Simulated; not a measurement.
# Ca₃TlN: zone-centre modes as displacements

Ca₃TlN, cubic, space group Pm3̄m (No. 221). The arrows show how the atoms move in one of the vibrations at the zone centre; half a period later all arrows turn round. Modes computed with PBEsol by linear response, at the computed lattice constants.

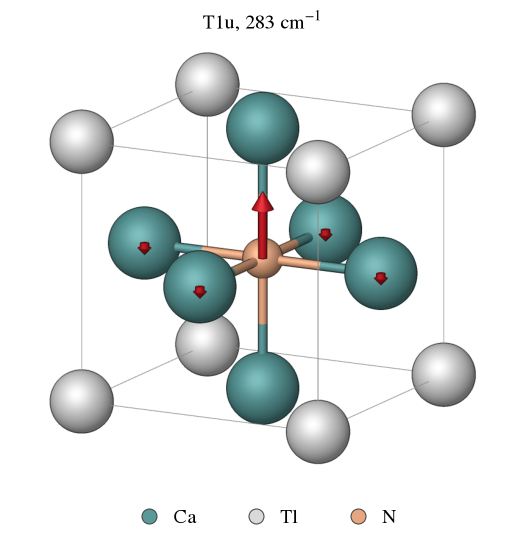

The T1u mode at 283 cm⁻¹ is threefold, so the motion can also point elsewhere; in it the Tl atom stays at rest and the Ca atoms and the N atom move.

The run says nothing on whether this crystal structure is the stable one.

Measured cost: 61 s on 4 threads of Arm Neoverse V1, shared host (DFPT phonons, PBEsol, Ca3TlN, 5 atoms, k-mesh 8×8×8, cutoff 420 eV).
